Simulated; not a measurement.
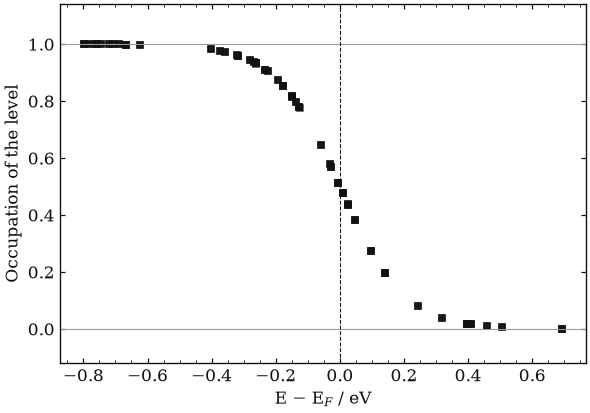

Occupations of the one-electron levels of the k mesh against their energy, from a run on CrPbO₃, space group Pm-3m (No. 221), 10 atoms in the cell, with the program.

**Which smearing scheme was used (Fermi-Dirac, Gaussian, Methfessel-Paxton or cold), and about what width?**

Fermi-Dirac smearing with a width of 0.1 eV. The occupations stay between 0 and 1 and have long exponential tails; the slope at the Fermi level is 1/(4 × width).

Cost: the run behind this (10 atoms in its input) took 1.8 min of wall time on one thread of Arm Neoverse V1. The host was shared, so the time is rough. The program was a development build.
